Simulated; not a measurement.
Single-point calculation, with input and output: SrHfO₃

The run: single-point calculation of SrHfO₃ (I4/mcm, 10 atoms in the cell). Method and program: DFT PBEsol, scalar-relativistic, plane waves, PAW, no spin polarisation.

The structure derives from a Materials Project entry. It belongs to a series of runs on one base structure; here: band edges sought over the zone.

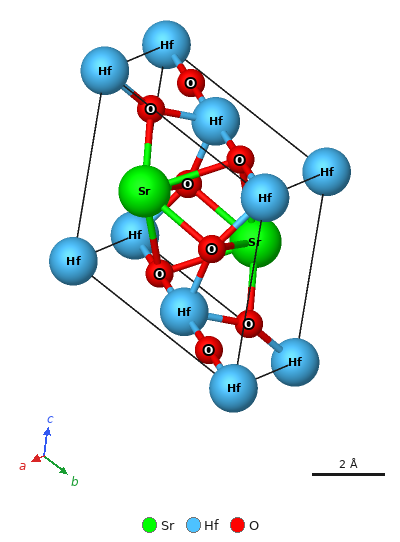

Figure 1. The structure as given in the input (ball-and-stick view of the cell of the calculation, seen slightly off an axis). An atom can appear more than once, as a periodic image.

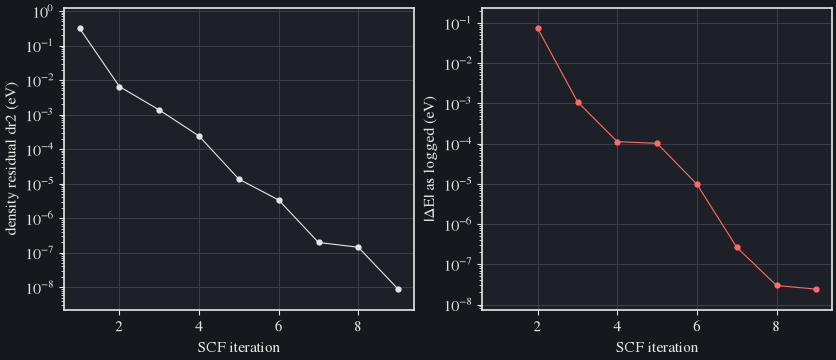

Figure 2. Convergence of the self-consistent field: density residual dr2 and size of the energy change against the SCF iteration. The residual falls at every step.

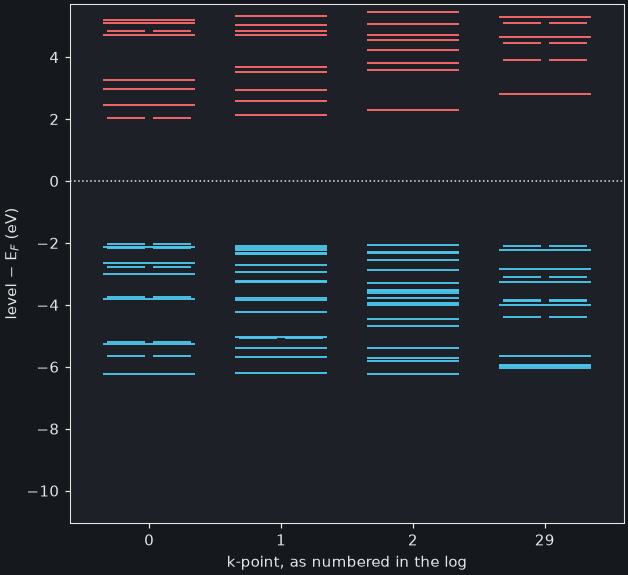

Figure 3. Kohn–Sham levels near the Fermi level (dotted) at the few k-points that the log prints; levels within 0.02 eV of each other stand side by side. Among these points the highest filled and lowest empty levels are 4.09 eV apart, which is the gap on the mesh.

The input that produced these results follows, with the program's output.

Input:
```yaml
crystal:
  lattice:
    - [-2.8574171687, 2.8574171687, 4.1354422631]
    - [2.8574171687, -2.8574171687, 4.1354422631]
    - [2.8574171687, 2.8574171687, -4.1354422631]
  atoms:
    - { symbol: Sr, position: [0.25, 0.75, 0.5] }
    - { symbol: Sr, position: [0.75, 0.25, 0.5] }
    - { symbol: Hf, position: [0.5, 0.5, 0.0] }
    - { symbol: Hf, position: [0.0, 0.0, 0.0] }
    - { symbol: O, position: [0.6926014297, 0.1926014297, 0.8852028595] }
    - { symbol: O, position: [0.1926014297, 0.3073985703, 0.5] }
    - { symbol: O, position: [0.8073985703, 0.6926014297, 0.5] }
    - { symbol: O, position: [0.3073985703, 0.8073985703, 0.1147971405] }
    - { symbol: O, position: [0.75, 0.75, 0.0] }
    - { symbol: O, position: [0.25, 0.25, 0.0] }
basis:
  ecutwfc: 420
  xc_grid: 2
kpoints:
  mp_grid: { grid: [6, 6, 6] }
  band_path: { path: [VBM, CBM], npoints: 2 }
hamiltonian:
  xc: pbesol
scf:
  occupations: { method: gaussian, width: 0.02 }
output:
  forces: true
  stress: true
  eigenvalues: true
```

Command:
```bash
dft run input.yaml --threads 8 --pin off --max-ram 16384MiB --backend cpu --events-out ev --progress --plain --runs-dir out
```

The program's output:
```
Engine: dft, aarch64-unknown-linux-gnu
Pseudopotentials: kind: paw
Pseudopotential: Sr, paw, valence charge 10, recommended cutoff 420 eV (normal), Sr.paw
Pseudopotential: Hf, paw, valence charge 26, recommended cutoff 420 eV (normal), Hf.paw
Pseudopotential: O, paw, valence charge 6, recommended cutoff 420 eV (normal), O.paw
Functional definition: PBEsol
  exchange = pbesol_x
  correlation = pbesol_c
Crystal: 10 atoms, lattice volume = 135.061 Å³
Basis set: ecut = 420 eV, 2677 PW (Γ), exchange–correlation on 80×80×80 points (8 copies of the dense FFT grid, shifted against one another)
Bands: 65, of which v1, the nominal top of the filled ones, is band 54 counted from 1 (53 counted from 0)
Symmetry: 16 space group operations
Space group: I4/mcm (ITA 140), of the structure as read, at distance tolerance 5.1e-5 Å
k-points: 30 of 216
Non-local potential: Sr, projectors of the file, l = 0: 3, l = 1: 2, l = 2: 2
Non-local potential: Hf, projectors of the file, l = 0: 3, l = 1: 2, l = 2: 2, l = 3: 3
Non-local potential: O, projectors of the file, l = 0: 2, l = 1: 2, l = 2: 1
PAW form: soft (Blöchl's): semilocal exchange-correlation on the pseudo side does not see the compensation charge
PAW frozen core: Sr, regenerated for the run's functional, and the local potential with it (the file was generated under x = pbe(κ = 0.804, μ = 0.2195149727645171), c = pbe(β = 0.06672455060314922))
PAW frozen core: Hf, regenerated for the run's functional, and the local potential with it (the file was generated under x = pbe(κ = 0.804, μ = 0.2195149727645171), c = pbe(β = 0.06672455060314922))
PAW frozen core: O, regenerated for the run's functional, and the local potential with it (the file was generated under x = pbe(κ = 0.804, μ = 0.2195149727645171), c = pbe(β = 0.06672455060314922))
PAW one-centre angular grid: Sr, 110 points (default); XC on 64 Gauss nodes
PAW one-centre angular grid: Hf, 590 points (default); XC on 64 Gauss nodes
PAW one-centre angular grid: O, 110 points (default); XC on 64 Gauss nodes
Initial density: superposition of atomic densities (neutral atoms: chi_scale 0, normalization atom), corrected by the library's trained network
Initial wavefunctions: pseudopotential atomic-orbital guess
Functional: x = pbesol(κ = 0.804, μ = 0.12345679012345678), c = pbesol(β = 0.046)
SCF iter   1: F=—  HF=-41564.419915 eV  |F-HF|=—  |Δ(HF+E_count)|=         —  Δρ=1.65e-2  dr2=3.13e-1  ethr=1.77e-3  ⟨swp⟩=8.6  Hψ=8393  notcnv=0  defer=6
preconditioner: auto → Resta (q_TF=auto, 2.628 Å⁻¹)  ε∞=4.4  [insulator: Δε(μ)=3.845 eV  Ē_g=17.764 eV  σ=0.020 eV  W_gap=1.00  n_scr=50 (ndim 8)  ℏωp=32.6 eV  f_vac=0.012  D(μ)=0.00/eV (n_scr^D=0)  ε∞_Penn≈4.4]
SCF iter   2: F=—  HF=-41564.346424 eV  |F-HF|=—  |Δ(HF+E_count)|=   7.35e-2  Δρ=3.30e-3  dr2=6.46e-3  ethr=2.90e-4  ⟨swp⟩=2.7  Hψ=3899  notcnv=0  defer=140
SCF iter   3: F=—  HF=-41564.345322 eV  |F-HF|=—  |Δ(HF+E_count)|=   1.10e-3  Δρ=1.20e-3  dr2=1.36e-3  ethr=5.98e-6  ⟨swp⟩=2.0  Hψ=3318  notcnv=0  defer=140
SCF iter   4: F=—  HF=-41564.345434 eV  |F-HF|=—  |Δ(HF+E_count)|=   1.12e-4  Δρ=5.02e-4  dr2=2.39e-4  ethr=1.26e-6  ⟨swp⟩=2.2  Hψ=3102  notcnv=0  defer=140
SCF iter   5: F=—  HF=-41564.345332 eV  |F-HF|=—  |Δ(HF+E_count)|=   1.02e-4  Δρ=1.21e-4  dr2=1.35e-5  ethr=2.22e-7  ⟨swp⟩=2.1  Hψ=3215  notcnv=0  defer=140
SCF iter   6: F=—  HF=-41564.345342 eV  |F-HF|=—  |Δ(HF+E_count)|=   9.77e-6  Δρ=4.56e-5  dr2=3.35e-6  ethr=1.25e-8  ⟨swp⟩=2.0  Hψ=3434  notcnv=0  defer=140
SCF iter   7: F=—  HF=-41564.345342 eV  |F-HF|=—  |Δ(HF+E_count)|=   2.64e-7  Δρ=1.27e-5  dr2=1.98e-7  ethr=3.10e-9  ⟨swp⟩=2.0  Hψ=3122  notcnv=0  defer=140
SCF iter   8: F=—  HF=-41564.345342 eV  |F-HF|=—  |Δ(HF+E_count)|=   2.97e-8  Δρ=1.12e-5  dr2=1.44e-7  ethr=9.26e-11  ⟨swp⟩=12.2  Hψ=9330  notcnv=0
SCF iter   9: F=-41564.345342 eV  HF=-41564.345342 eV  |F-HF|=2.76e-9  |Δ(HF+E_count)|=   2.41e-8  Δρ=2.57e-6  dr2=8.81e-9  ethr=9.26e-11  ⟨swp⟩=3.0  Hψ=7199  notcnv=0
SCF 1 converged in 9 iterations: F = -41564.345342 eV  dr2 = 8.81e-9
  greatest PAW one-centre occupation: 0.999 electrons in one spin orbital (limit 2), on the Hf atom at site 2 (counted from 0), in its partial waves of l = 0
NSCF: frozen V_eff on 30 k-points
NSCF: frozen V_eff on 30 k-points
NSCF: frozen V_eff on 30 k-points
NSCF: frozen V_eff on 16 k-points
NSCF: frozen V_eff on 5 k-points
NSCF: frozen V_eff on 13 k-points
NSCF: frozen V_eff on 8 k-points
NSCF: frozen V_eff on 8 k-points
NSCF: frozen V_eff on 2 k-points
NSCF: frozen V_eff on 3 k-points
SCF converged after 9 iterations
Free energy (F): -41564.345342 eV
Harris-Foulkes:  -41564.345342 eV  (|F-HF|=2.76e-9)
Internal energy: -41564.345342 eV  (E = F + TS)
E sigma→0 (E₀):  -41564.345342 eV
Fermi energy:    13.004785 eV
--- Per-component energies (eV) ---
  E_band       = -212.960505
  E_kinetic    = 2387.767788
  E_local      = -16080.748076  (includes V_loc(G=0)·N_el)
  E_nonlocal   = -1777.073245
  E_hartree    = 7069.093709
  E_xc         = -1380.154627
  E_vxc        = -1421.671022  (∫ρ·V_xc dr)
  E_paw        = -19818.865896  (= ΣΔE_a)
  E_vpaw       = 2540.554613  (= ΣTr[D̂ρ^β])
  E_aug_tail   = 0.014783  (compensation charges beyond the density's cutoff)
  E_ewald      = -11967.362384
  E_core_change = 2.982605  (= ΣΔE_core)
  E_smearing   = -0.000000  (= −TS)
  E_closure    = -0.000000  (closes the sum)
  Σ components = -41564.345342   (vs F -41564.345342, Δ=0.00e0)
--- Forces (eV/Å), atoms counted from 1 ---
  atom   1  Sr    -0.00000000    -0.00000000     0.00000000
  atom   2  Sr     0.00000000     0.00000000     0.00000000
  atom   3  Hf     0.00000000    -0.00000000     0.00000000
  atom   4  Hf     0.00000000    -0.00000000     0.00000000
  atom   5  O      0.00006671     0.00006671     0.00000000
  atom   6  O     -0.00006671     0.00006671     0.00000000
  atom   7  O      0.00006671    -0.00006671    -0.00000000
  atom   8  O     -0.00006671    -0.00006671     0.00000000
  atom   9  O      0.00000000     0.00000000     0.00000000
  atom  10  O      0.00000000     0.00000000     0.00000000
  max |Σ_I F_I| component: 6.94e-18 eV/Å
--- Stress (GPa, compression-positive) ---
       -0.032779       0.000000       0.000000
        0.000000      -0.032779       0.000000
        0.000000      -0.000000       0.000104
  P = ⅓ Tr σ = -0.0218 GPa (-0.218 kbar)
--- Band table (eV; the first three rows and the last of 30) ---
  k-point 0: bands = ["-48.5404", "-48.5379", "-21.3494", "-21.3104", "-17.5405", "-17.5133", "-17.5133", "-17.4043", "-17.3652", "-17.3652", "-5.7025", "-5.4096", "-5.0759", "-4.3795", "-4.3795", "-4.3329", "-3.6313", "-3.6313", "-3.3641", "-3.1972", "-3.1972", "-2.9995", "1.5857", "1.5937", "1.5937", "1.6260", "1.6293", "1.6293", "1.6297", "1.6314", "1.6469", "1.6469", "1.6469", "1.7195", "1.7225", "1.7225", "6.7664", "7.3469", "7.3551", "7.7501", "7.8158", "7.8158", "9.2090", "9.2529", "9.2529", "10.0131", "10.2421", "10.2421", "10.3677", "10.8438", "10.8438", "10.8857", "10.9585", "10.9585", "15.0510", "15.0510", "15.4534", "15.9589", "16.2539", "17.7339", "17.8588", "17.8588", "18.0909", "18.2046", "18.7875"]
  k-point 1: bands = ["-48.5402", "-48.5381", "-21.3466", "-21.3135", "-17.5423", "-17.5154", "-17.4746", "-17.4046", "-17.4028", "-17.3637", "-5.7263", "-5.3162", "-5.0210", "-4.5990", "-4.4805", "-4.4371", "-3.5668", "-3.4520", "-3.3581", "-3.2307", "-3.1386", "-2.8761", "1.5866", "1.5944", "1.6122", "1.6282", "1.6288", "1.6307", "1.6310", "1.6317", "1.6443", "1.6443", "1.6471", "1.6822", "1.7193", "1.7221", "6.8188", "7.3265", "7.6062", "7.9320", "7.9398", "7.9596", "8.7650", "9.1609", "9.2340", "9.7297", "9.7750", "10.0661", "10.2855", "10.6398", "10.6669", "10.7862", "10.8267", "10.9057", "15.1281", "15.5736", "15.9575", "16.5244", "16.6744", "17.7115", "17.8516", "18.0495", "18.3467", "18.7183", "18.7703"]
  k-point 2: bands = ["-48.5397", "-48.5386", "-21.3412", "-21.3195", "-17.5461", "-17.5196", "-17.4815", "-17.3999", "-17.3952", "-17.3607", "-5.8477", "-5.1446", "-5.0345", "-4.8974", "-4.6767", "-4.4175", "-3.4336", "-3.3461", "-3.2637", "-3.1917", "-3.0126", "-2.6686", "1.5878", "1.5953", "1.6225", "1.6264", "1.6303", "1.6307", "1.6354", "1.6389", "1.6390", "1.6392", "1.6486", "1.6638", "1.7192", "1.7217", "6.7876", "7.1997", "7.2810", "7.6046", "8.3367", "8.5536", "9.0023", "9.0734", "9.2410", "9.3712", "9.4618", "9.4954", "9.7057", "10.1442", "10.4373", "10.6902", "10.7225", "10.9273", "15.3102", "16.5902", "16.8011", "17.2370", "17.5730", "17.7147", "18.0803", "18.4640", "18.7523", "18.8505", "19.0302"]
  k-point 29: bands = ["-48.5398", "-48.5385", "-21.3386", "-21.3226", "-17.5463", "-17.5197", "-17.5197", "-17.3929", "-17.3602", "-17.3602", "-6.0308", "-5.3205", "-4.9884", "-4.6628", "-4.6628", "-4.3556", "-3.4062", "-3.4062", "-3.3000", "-3.0245", "-3.0245", "-2.6567", "1.5951", "1.5973", "1.5973", "1.6260", "1.6305", "1.6313", "1.6337", "1.6337", "1.6420", "1.6420", "1.6473", "1.6979", "1.7235", "1.7235", "6.9715", "7.0231", "7.0685", "7.3585", "8.6062", "8.6062", "8.9960", "9.1315", "9.1315", "9.1611", "9.1611", "9.7327", "9.9100", "9.9100", "10.1534", "10.7661", "10.8985", "10.8985", "15.8274", "16.9189", "16.9189", "17.4480", "17.4486", "17.6430", "18.1007", "18.1007", "18.2901", "18.8326", "19.0169"]
```

Results in brief:

```csv
quantity,value
outcome,converged
space group (tolerance 0.01 Å),I4/mcm (140)
electrons treated,108
free energy,−41564.3453 eV
Fermi energy,13.005 eV
gap on the k-point mesh,4.09 eV
gap on the band path,4.09 eV
pressure,−0.02 GPa
largest force (length of the vector),under 0.001 eV/Å
hardware,"8 threads of Arm Neoverse V1, 24 GiB of memory available, shared host"
wall time,8.7 s (CPU time 62 s)
peak memory,0.79 GiB
```

Notes:

Spin–orbit coupling is left out, which matters for Hf.
